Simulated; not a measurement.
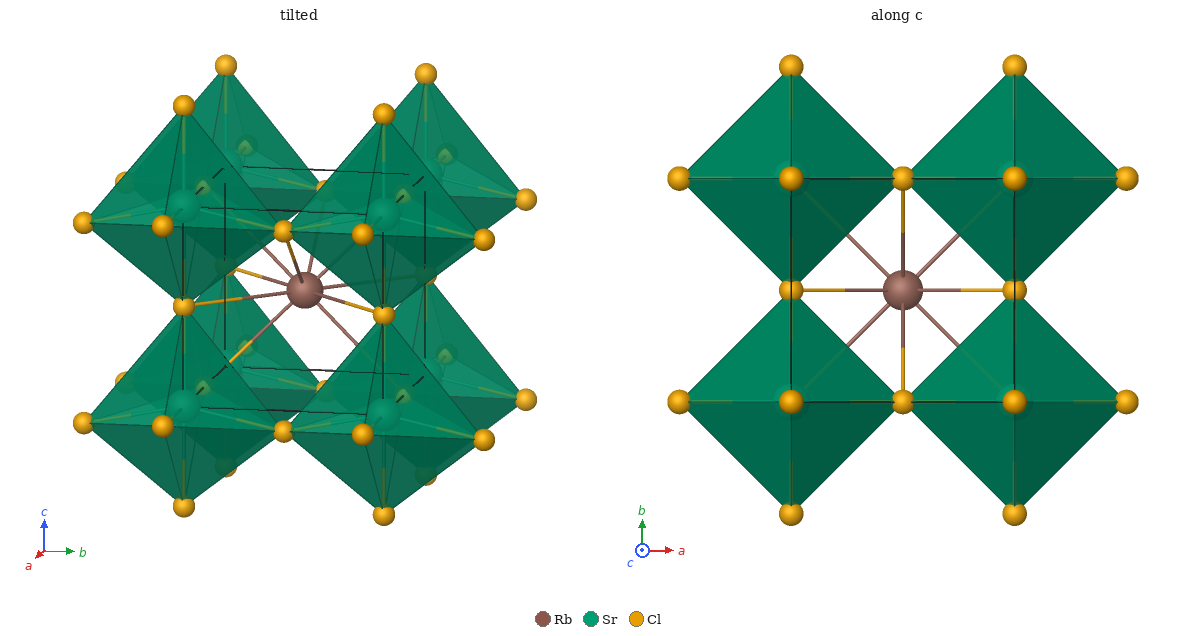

Drawn in the polyhedral manner and seen slightly off an axis and along the c axis. The conventional unit cell is outlined; an atom on or near a face, edge or corner is repeated at each equivalent position. Some neighbours outside the box are added.

RbSrCl₃, space group Pmm2 (No. 25), a = 5.70 Å, b = 5.70 Å, c = 5.70 Å, α = 90.00°, β = 90.00°, γ = 90.00°.

Setup: DFT PBE, scalar-relativistic, plane waves, PAW; a 420 eV plane-wave basis, a 4×4×4 mesh of k-points, Gaussian smearing of 0.05 eV, no spin polarisation.

### What does the calculation say: metal or gapped?

An insulator at this level, with a gap of 4.49 eV on the k-mesh (the true edges may lie between mesh points, so the gap can be somewhat smaller).

### How far is the cell from zero pressure?

The computed pressure is -0.2 GPa (stretched: it would shrink).

Origin of the cell: a structure listed in the Materials Project. The cell was then strained or its atoms displaced on purpose. An electronic-structure calculation with the program was run on it.

The PBE single point behind this (5 atoms in its input) took 20 s of wall time on one thread (processor not recorded). The program was a development build.
